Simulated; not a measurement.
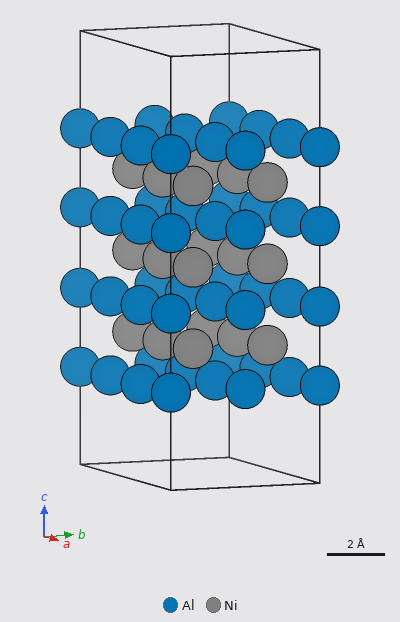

**Figure 1.** The input geometry (spheres-only view of the 3 × 2 repeat of the cell, with the vacuum cut short, seen slightly off an axis).

Run report: Al₄Ni₃, single-point calculation

- system: Al₄Ni₃ (slab, 7 atoms in the cell)
- method: DFT, PBEsol, plane waves, PAW, no spin polarisation

The structure derives from an entry of the Crystallography Open Database.

## Input file
```yaml
crystal:
  lattice:
    - [2.8621655562, 0.0, 0.0]
    - [0.0, 2.8621655562, 0.0]
    - [0.0, 0.0, 23.5864966686]
  atoms:
    - { symbol: Al, position: [0.0, 0.0, 0.3188355135] }
    - { symbol: Ni, position: [0.5, 0.5, 0.3763457807] }
    - { symbol: Al, position: [0.0, 0.0, 0.4388888452] }
    - { symbol: Ni, position: [0.5, 0.5, 0.4999999981] }
    - { symbol: Al, position: [0.0, 0.0, 0.5611111526] }
    - { symbol: Ni, position: [0.5, 0.5, 0.6236542247] }
    - { symbol: Al, position: [0.0, 0.0, 0.6811644852] }
basis:
  ecutwfc: 420
kpoints:
  mp_grid: { grid: [12, 12, 1] }
hamiltonian:
  xc: pbesol
scf:
  occupations: { method: gaussian, width: 0.1 }
  n_extra_bands: 8
output:
  forces: true
  eigenvalues: true
efield:
  axis: 3
  dipole_correction: true
  ramp_width: 0.04
```

Run on 1 thread of Arm Neoverse V2, 112 GiB of memory available, shared host.

Run as:
```bash
dft run input.yaml --threads 1 --pin off --max-ram 2560MiB --backend cpu --events-out ev --progress --plain --runs-dir out
```

## Output
```
scf.n_extra_bands = 8 over 33 filled bands (N_el = 66.0): the run solves 41 bands
Engine: dft, aarch64-unknown-linux-gnu
Pseudopotentials: kind: paw
Pseudopotential: Al, paw, valence charge 3, recommended cutoff 420 eV (normal), Al.paw
Pseudopotential: Ni, paw, valence charge 18, recommended cutoff 420 eV (normal), Ni.paw
Functional definition: PBEsol
  exchange = pbesol_x
  correlation = pbesol_c
Crystal: 7 atoms, lattice volume = 193.220 Å³
Basis set: ecut = 420 eV, 3747 PW (Γ), exchange–correlation on 40×40×320 points (8 copies of the dense FFT grid, shifted against one another)
Bands: 41, of which v1, the nominal top of the filled ones, is band 33 counted from 1 (32 counted from 0)
Symmetry: 8 space group operations
k-points: 28 of 144
Non-local potential: Al, projectors of the file, l = 0: 2, l = 1: 2, l = 2: 1
Non-local potential: Ni, projectors of the file, l = 0: 3, l = 1: 2, l = 2: 3, l = 3: 1
PAW form: soft (Blöchl's): semilocal exchange-correlation on the pseudo side does not see the compensation charge
PAW frozen core: Al, regenerated for the run's functional, and the local potential with it (the file was generated under x = pbe(κ = 0.804, μ = 0.2195149727645171), c = pbe(β = 0.06672455060314922))
PAW frozen core: Ni, regenerated for the run's functional, and the local potential with it (the file was generated under x = pbe(κ = 0.804, μ = 0.2195149727645171), c = pbe(β = 0.06672455060314922))
PAW one-centre angular grid: Al, 110 points (default); XC on 64 Gauss nodes
PAW one-centre angular grid: Ni, 590 points (default); XC on 64 Gauss nodes
Initial density: superposition of atomic densities (neutral atoms: chi_scale 0, normalization atom), corrected by the library's trained network
Initial wavefunctions: pseudopotential atomic-orbital guess
Functional: x = pbesol(κ = 0.804, μ = 0.12345679012345678), c = pbesol(β = 0.046)
SCF iter   1: F=—  HF=-19515.593490 eV  |F-HF|=—  |Δ(HF+E_count)|=         —  Δρ=8.12e-3  dr2=9.01e-2  ethr=1.77e-3  p=0.000 e·Å  D=1.44e-8 V/Å  ΔV_dip=-0.00 eV  dr2_dipole=2.76e-8  V_vac-E_F(+/−)=4.11/4.11 eV  ⟨swp⟩=9.7  Hψ=5797  notcnv=0  defer=4
efield: sawtooth ramp at fractional position 0.9800 (placed from the atoms, in the widest stretch of the axis that holds none; the zero of the levels goes with the place), width 0.0400; the density the first Hamiltonian is built on has a dipole p = 0.000 e·Å; the dipole correction subtracts the counter field D = 1.44e-8 V/Å, which shifts the + side's vacuum level by -0.00 eV against the − side's; the planar-averaged density in the ramp window peaks in size at 2.1e-5 e/Å³
preconditioner: auto → LDOS  [metal: Δε(μ)=0.013 eV  Ē_g=6.223 eV  σ=0.100 eV  W_gap=0.07  n_scr=36 (ndim 8)  ℏωp=17.3 eV  f_vac=0.481  D(μ)=5.19/eV (n_scr^D=20)  β→1.0]
SCF iter   2: F=—  HF=-19515.617676 eV  |F-HF|=—  |Δ(HF+E_count)|=   2.42e-2  Δρ=1.41e-2  dr2=2.28e-1  ethr=1.37e-4  p=-0.000 e·Å  D=-3.21e-5 V/Å  ΔV_dip=0.00 eV  dr2_dipole=4.44e-8  V_vac-E_F(+/−)=4.09/4.09 eV  ⟨swp⟩=2.5  Hψ=2523  notcnv=0  defer=60
SCF iter   3: F=—  HF=-19515.584375 eV  |F-HF|=—  |Δ(HF+E_count)|=   3.33e-2  Δρ=2.89e-3  dr2=1.05e-2  ethr=1.37e-4  p=-0.000 e·Å  D=-2.30e-5 V/Å  ΔV_dip=0.00 eV  dr2_dipole=1.14e-9  V_vac-E_F(+/−)=4.09/4.09 eV  ⟨swp⟩=3.0  Hψ=2406  notcnv=0  defer=60
SCF iter   4: F=—  HF=-19515.583578 eV  |F-HF|=—  |Δ(HF+E_count)|=   7.97e-4  Δρ=1.28e-3  dr2=2.21e-3  ethr=1.59e-5  p=-0.000 e·Å  D=-1.46e-5 V/Å  ΔV_dip=0.00 eV  dr2_dipole=3.52e-8  V_vac-E_F(+/−)=4.10/4.10 eV  ⟨swp⟩=2.0  Hψ=1550  notcnv=0  defer=57
SCF iter   5: F=—  HF=-19515.583389 eV  |F-HF|=—  |Δ(HF+E_count)|=   1.89e-4  Δρ=4.48e-4  dr2=3.79e-4  ethr=3.36e-6  p=-0.000 e·Å  D=-1.13e-5 V/Å  ΔV_dip=0.00 eV  dr2_dipole=1.13e-8  V_vac-E_F(+/−)=4.10/4.10 eV  ⟨swp⟩=2.1  Hψ=1530  notcnv=0  defer=57
SCF iter   6: F=—  HF=-19515.583438 eV  |F-HF|=—  |Δ(HF+E_count)|=   4.94e-5  Δρ=3.63e-4  dr2=2.01e-4  ethr=5.75e-7  p=-0.000 e·Å  D=-6.12e-6 V/Å  ΔV_dip=0.00 eV  dr2_dipole=4.50e-10  V_vac-E_F(+/−)=4.11/4.11 eV  ⟨swp⟩=2.1  Hψ=1619  notcnv=0  defer=57
SCF iter   7: F=—  HF=-19515.583438 eV  |F-HF|=—  |Δ(HF+E_count)|=   4.29e-8  Δρ=5.64e-5  dr2=4.68e-6  ethr=3.04e-7  p=-0.000 e·Å  D=-2.78e-6 V/Å  ΔV_dip=0.00 eV  dr2_dipole=1.35e-10  V_vac-E_F(+/−)=4.11/4.11 eV  ⟨swp⟩=2.2  Hψ=1438  notcnv=0  defer=57
SCF iter   8: F=—  HF=-19515.583394 eV  |F-HF|=—  |Δ(HF+E_count)|=   4.43e-5  Δρ=1.62e-5  dr2=4.23e-7  ethr=7.08e-9  p=-0.000 e·Å  D=-1.20e-6 V/Å  ΔV_dip=0.00 eV  dr2_dipole=1.50e-12  V_vac-E_F(+/−)=4.11/4.11 eV  ⟨swp⟩=3.0  Hψ=2148  notcnv=0  defer=57
SCF iter   9: F=-19515.583394 eV  HF=-19515.583394 eV  |F-HF|=3.75e-8  |Δ(HF+E_count)|=   4.80e-7  Δρ=6.35e-6  dr2=7.36e-8  ethr=1.52e-10  p=-0.000 e·Å  D=-7.31e-7 V/Å  ΔV_dip=0.00 eV  dr2_dipole=9.52e-12  V_vac-E_F(+/−)=4.11/4.11 eV  ⟨swp⟩=14.1  Hψ=6191  notcnv=0
SCF 1 converged in 9 iterations: F = -19515.583394 eV  dr2 = 7.36e-8
  greatest PAW one-centre occupation: 1.001 electrons in one spin orbital (limit 2), on the Ni atom at site 3 (counted from 0), in its partial waves of l = 1
```

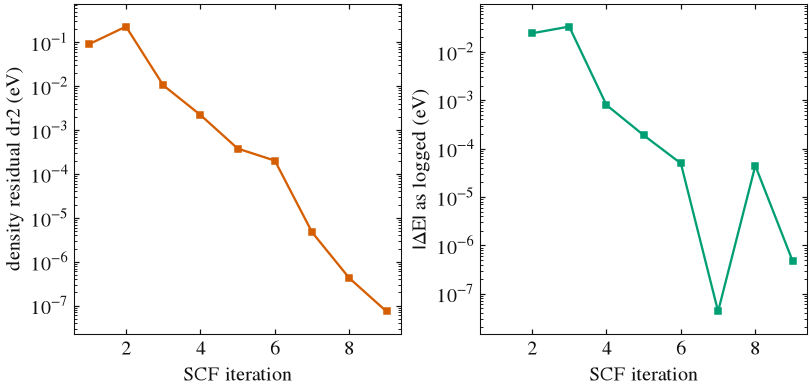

**Figure 2.** Convergence of the self-consistent field: density residual dr2 and size of the energy change against the SCF iteration. The residual comes down, with one marked jump up, by a factor of about 2.5, at step 2.

```
SCF converged after 9 iterations
Free energy (F): -19515.583394 eV
Harris-Foulkes:  -19515.583394 eV  (|F-HF|=3.75e-8)
Internal energy: -19515.557270 eV  (E = F + TS)
E sigma→0 (E₀):  -19515.570332 eV
Entropy (-TS):   -0.026124 eV (-3.732 meV/atom)
Fermi energy:    3.715172 eV
Dipole field:    D = -0.000005 V/Å  (p = -0.000005 e·Å, saw-weighted, corrected)
Work function:   Φ+ = 4.1101 eV   Φ− = 4.1100 eV
Levels:          The Fermi level and band energies are counted from a zero that moves with the ramp; work functions are not
--- Per-component energies (eV) ---
  E_band       = -1658.211572
  E_kinetic    = 954.926480
  E_local      = -86582.873663  (includes V_loc(G=0)·N_el)
  E_nonlocal   = 1956.628111
  E_hartree    = 42031.860093
  E_xc         = -414.111043
  E_vxc        = -448.667557  (∫ρ·V_xc dr)
  E_paw        = -6612.906691  (= ΣΔE_a)
  E_vpaw       = -1602.021698  (= ΣTr[D̂ρ^β])
  E_aug_tail   = 0.001274  (compensation charges beyond the density's cutoff)
  E_efield     = 0.000000  (sawtooth field / dipole correction)
  E_vefield    = 0.000000  (∫n·V_field dr)
  E_ewald      = 29150.249745
  E_core_change = 0.668423  (= ΣΔE_core)
  E_smearing   = -0.026124  (= −TS)
  E_closure    = -0.000000  (closes the sum)
  Σ components = -19515.583394   (vs F -19515.583394, Δ=0.00e0)
--- Forces (eV/Å), atoms counted from 1 ---
  atom   1  Al     0.00000000     0.00000000    -0.00289435
  atom   2  Ni     0.00000000     0.00000000    -0.00107091
  atom   3  Al     0.00000000     0.00000000     0.00594545
  atom   4  Ni    -0.00000000     0.00000000     0.00000067
  atom   5  Al    -0.00000000     0.00000000    -0.00593949
  atom   6  Ni    -0.00000000     0.00000000     0.00108827
  atom   7  Al    -0.00000000     0.00000000     0.00288400
  max |Σ_I F_I| component: 1.36e-5 eV/Å
--- Band table (eV; the first three rows and the last of 28) ---
  k-point 0: bands = ["-99.4266", "-99.4266", "-99.3405", "-59.9808", "-59.9808", "-59.9808", "-59.9808", "-59.9783", "-59.9778", "-59.9011", "-59.9011", "-59.8768", "-7.3378", "-6.5517", "-5.1702", "-3.4403", "-1.6135", "-0.3158", "0.2623", "0.3783", "0.4884", "0.7100", "1.4728", "1.4728", "1.6485", "1.6485", "1.9441", "1.9441", "2.0567", "2.0637", "2.1763", "2.7785", "3.0147", "4.3006", "6.2181", "7.4585", "8.1019", "8.8059", "9.5143", "9.5143", "10.3421"]
  k-point 1: bands = ["-99.4265", "-99.4265", "-99.3404", "-59.9825", "-59.9825", "-59.9807", "-59.9807", "-59.9782", "-59.9777", "-59.9028", "-59.9010", "-59.8766", "-7.2086", "-6.4245", "-5.0473", "-3.3468", "-1.5092", "-0.2429", "0.2972", "0.3829", "0.4977", "0.7279", "1.4212", "1.4835", "1.5821", "1.6573", "1.8749", "1.9477", "2.0015", "2.0139", "2.1259", "2.7980", "3.0923", "4.4226", "6.3391", "7.5770", "8.1954", "8.2173", "8.9415", "8.9621", "9.6832"]
  k-point 2: bands = ["-99.4262", "-99.4262", "-99.3401", "-59.9871", "-59.9871", "-59.9803", "-59.9803", "-59.9778", "-59.9773", "-59.9074", "-59.9006", "-59.8762", "-6.8238", "-6.0458", "-4.6825", "-3.0741", "-1.2072", "-0.0368", "0.3221", "0.4239", "0.4931", "0.7608", "1.2890", "1.4280", "1.5128", "1.6811", "1.7008", "1.8568", "1.8629", "1.9784", "1.9937", "2.8512", "3.3047", "4.7357", "6.2745", "6.4134", "7.2718", "7.9085", "8.2162", "8.6435", "9.2853"]
  k-point 27: bands = ["-99.4235", "-99.4234", "-99.3374", "-60.0036", "-60.0036", "-60.0036", "-60.0036", "-59.9740", "-59.9735", "-59.9238", "-59.9238", "-59.8725", "-1.6307", "-1.3369", "-0.8098", "-0.3663", "-0.3663", "-0.0184", "-0.0184", "0.5705", "0.6600", "0.6600", "1.1422", "1.1422", "1.3441", "2.2593", "2.5977", "2.5988", "2.6082", "2.6082", "2.6750", "4.1032", "4.1032", "5.1971", "5.3065", "5.9046", "5.9065", "5.9543", "6.0902", "6.3507", "6.7274"]
```

## Key numbers

- outcome: converged
- electrons treated: 66
- free energy: −19515.5834 eV
- Fermi energy: 3.715 eV
- gap on the k-point mesh: none (metallic)
- largest force (length of the vector): 0.006 eV/Å
- wall time: 22 s
- peak memory: 0.44 GiB

Settings chosen away from the usual ones: scf.n_extra_bands set to 8. The run has no spin polarisation, so a magnetic state may lie lower.
